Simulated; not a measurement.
# LiCl: Seebeck coefficient, conductivity and power factor with electrons

LiCl (space group P6₃mc, No. 186), a = 3.799 Å and c = 6.038 Å, at 300 K. Bands from the unnamed code (LDA, 18 × 18 × 10 k-points) were interpolated to a fine mesh. The Boltzmann equation is solved for rigid bands with a constant relaxation time τ. The cell was relaxed with the same functional.

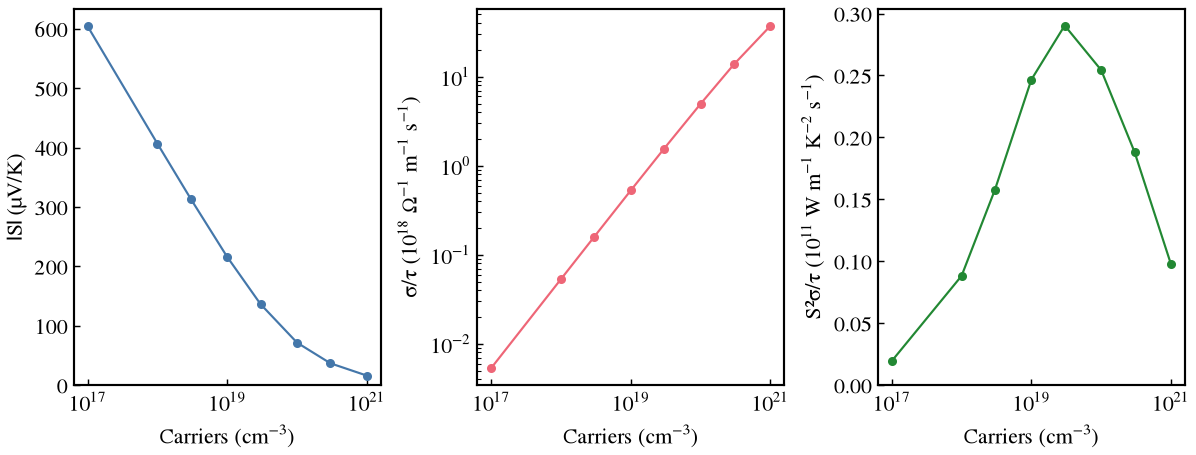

|S| falls with doping while the conductivity rises, so their combination S²σ has a best doping. Of the dopings shown, 3 × 10¹⁹ cm⁻³ gives the largest S²σ/τ, 2.90 × 10¹⁰ W m⁻¹ K⁻² s⁻¹, with |S| = 137 µV/K. To turn this into a power factor one needs τ, which these bands don't give: with τ = 10 fs it would be 2.9 µW cm⁻¹ K⁻². A crystal with so wide a gap can hardly be doped like this; the curves show what its bands alone would give. This is not the usual form of LiCl, which has the space group Fm3̄m.

Values given without a source come from calculations.

Wall times in the study that this comes from, which may hold more runs than are used here (unnamed code, LDA, LiCl, 4 atoms, cutoff 420 eV), all on 2 threads of Intel Xeon Platinum 8259CL at 2.50GHz (Skylake/Cascade Lake), shared host:

| run | k-mesh | dense mesh | runs | wall time |
| --- | --- | --- | --- | --- |
| SCF | 6×6×4 | – | 1 | 4.5 s |
| cell relaxation | 9×9×4 | – | 3 | 3.9 to 11 s each |
| SCF | 9×9×4 | – | 2 | 1.6 to 6.7 s each |
| SCF, dense-mesh levels and bands, from a saved state | 9×9×4 | 18×18×10 | 1 | 11 s |
| SCF and states at listed k-points, from a saved state | 9×9×4 | – | 1 | 10 s |
